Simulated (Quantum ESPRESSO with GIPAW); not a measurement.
# Reading a static ¹⁹F powder pattern: C₂HF

C₂HF in the monoclinic space group C2/c. Shieldings were computed by the GIPAW method with PBEsol in Quantum ESPRESSO, after the atoms had been relaxed in the given cell. The plot shows what one of the F sites, F(2), would give in a powder that doesn't spin, from the shielding tensor alone; couplings to other nuclei are left out, and 5.2 ppm of broadening is added. No reference line is used, so all values count from the isotropic shift.

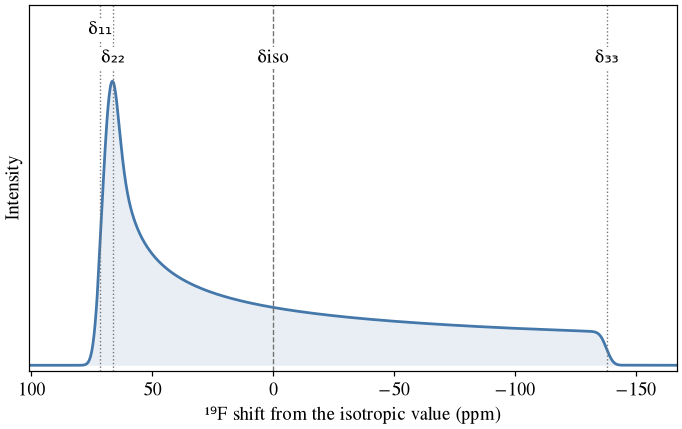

F(2) has one C at 1.34 Å. The pattern begins at δ₁₁ = 71.6 ppm, peaks at δ₂₂ = 66.3 ppm and ends at δ₃₃ = −138.0 ppm: the shifts with the field along each of the tensor's own axes. The span is 209.6 ppm. Fast spinning at the magic angle would gather all this into one line at zero, the mean of the three. The least shielded direction (δ₁₁) points along the short bond to C.

Wall times in the study that this comes from, which may hold more runs than are used here (PBEsol, HC2F, 24 atoms, k-mesh 3×3×3, cutoff 55 Ry), all on 4 MPI ranks of Arm Neoverse V1, shared host:

| program | run | wall time |
| --- | --- | --- |
| Quantum ESPRESSO's pw.x | SCF | 72 s |
| Quantum ESPRESSO's gipaw.x | NMR shieldings | 14 min |

Each time is that of one step. Some steps read the files of earlier runs, which need not all be listed here.

[This study's Quantum ESPRESSO runs used a patched development version (8.0dev).]
